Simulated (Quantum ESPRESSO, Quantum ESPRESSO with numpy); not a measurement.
## CaS (Oldhamite): Seebeck coefficient, 900 K against p-type doping, fitted and tested on a withheld row

The database entry behind the starting cell differs from later determinations by our own check (0.1 to 0.3 % short, probably kX units), so it need not match the best structure at ambient conditions.

System: CaS (Oldhamite), 1 Ca and 1 S in the cell, space group Fm-3m. Cell as run: a = 4.021, b = 4.021, c = 4.021 Å, angles 60.0, 60.0, 60.0°, 2 atoms. From the study “CaS (Oldhamite): band edges, effective masses and transport”.

Method: DFT LDA, scalar-relativistic, plane waves, PseudoDojo norm-conserving pseudopotentials (Quantum ESPRESSO 7.5). Settings shared by all rows: cutoff 72 Ry. Semilocal functionals usually give gaps that are too small, and light masses that are too light along with them. Without spin–orbit coupling the valence top is threefold; the coupling would split off one band and change the heavy-hole masses.

Mean of the diagonal.

Computed values, one withheld:

```tsv
p-type doping (cm⁻³)	Seebeck coefficient, 900 K (μV/K)
1.000e17	904.8
1.000e18	706.4
3.000e18	611.8
1.000e19	?
3.000e19	414.3
1.000e20	312.7
3.000e20	224.1
1.000e21	139.0
```

**Question.** Choose a law, fit it, and give the withheld Seebeck coefficient, 900 K (p-type doping = 1.000e19 cm⁻³).

**Law.** For a non-degenerate semiconductor the Seebeck coefficient moves by (k/e) ln 10 = 198 μV/K for each decade of carriers, a straight line in log10 n. Only rows with |S| over 200 μV/K (a picked bound, near the onset of degeneracy) and past any maximum of |S| are used. In symbols, S = c0 + c1 log10 n, with Seebeck coefficient, 900 K in μV/K.

**Fit.** Least squares on 6 rows: the means are 18.9052 for log10 n and 529.017 for the value; the sums about the means are Sxx = 8.62863 and Sxy = -1693.64. So c1 = Sxy/Sxx = -196.282 and c0 = 529.017 − c1 × 18.9052 = 4239.76.

```tsv
p-type doping (cm⁻³)	log10 n	computed	fit	computed − fit
1.000e17	17	904.8	902.97	1.83
1.000e18	18	706.4	706.68	-0.28
3.000e18	18.477	611.8	613.06	-1.26
3.000e19	19.477	414.3	416.78	-2.48
1.000e20	20	312.7	314.12	-1.42
3.000e20	20.477	224.1	220.49	3.61
```

The slope is -196 μV/K a decade, 99 % of the non-degenerate 198.

**Prediction.** At p-type doping = 1.000e19 cm⁻³, log10 n = 19, so the law predicts 510.40 μV/K. The computed value is 508.3 μV/K, 2.10 below the prediction (0.4 % of it). The row lies between fitted rows, so this is an interpolation. The miss is about equal to the rms residual of the fit, 2.09.

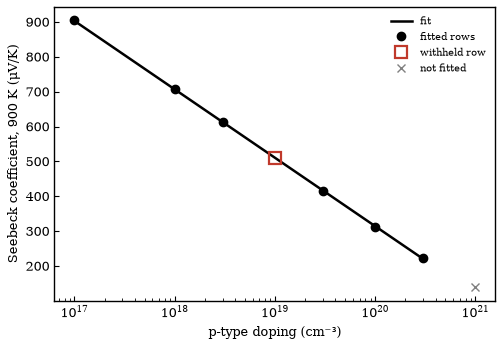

The rows, the fitted law and the withheld row.

Wall times in the study that this comes from, which may hold more runs than are used here (Quantum ESPRESSO's pw.x, LDA, CaS, 2 atoms, cutoff 72 Ry), all on 4 MPI ranks of Intel Xeon 6975P-C (Granite Rapids), shared host:

| run | k-mesh | dense mesh | wall time |
| --- | --- | --- | --- |
| SCF | 6×6×6 | – | 2.4 s |
| SCF | 8×8×8 | – | 5.5 s |
| states at fixed density | 20×20×20 | 20×20×20 | 29 s |
| bands at fixed density | – | – | 12 s |

Each time is that of one step. Some steps read the files of earlier runs, which need not all be listed here.

[Launcher and loader lines and one remark on files are left out of these logs.]

[Logs are printed without paths, hosts, clocks, repeated set-up lines and the standing remarks that a program may print on its own settings, such as how far it seeks lower states.]

[Hosts, paths, dates, database ids (printed as entryN), source tags and the programs' standing remarks are cut or masked in the printed files.]
